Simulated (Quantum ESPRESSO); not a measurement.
# SrVO₃: crystal structure

SrVO₃ in the cubic space group Pm3̄m, with a = 3.857 Å. Cell and atoms were relaxed with PBE in Quantum ESPRESSO.

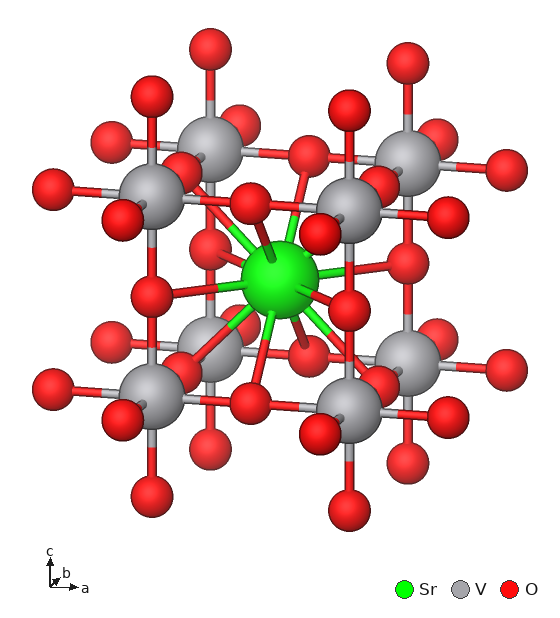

Atoms beyond the cell are drawn where they complete the neighbours of those inside.

Each Sr has twelve O neighbours, 2.73 Å away, at the corners of a regular cuboctahedron. Around each V lie six O, at the corners of a regular octahedron, 1.93 Å away. The SrO₁₂ cuboctahedra share faces and corners with one another. The VO₆ octahedra share corners with one another. Each O is bound to four Sr and two V. Taken together, the bonds run through the whole crystal in three dimensions.

The conventional cell holds 1 formula unit in 57.4 Å³, which makes a density of 5.40 g/cm³.

Measured cost: 49 s on 8 MPI ranks of Arm Neoverse V2, shared host (Quantum ESPRESSO's pw.x, cell relaxation, PBE, spin-polarised, SrVO3, 5 atoms, k-mesh 6×6×6, cutoff 884.4 eV).

[This study's Quantum ESPRESSO runs used version 7.5.]
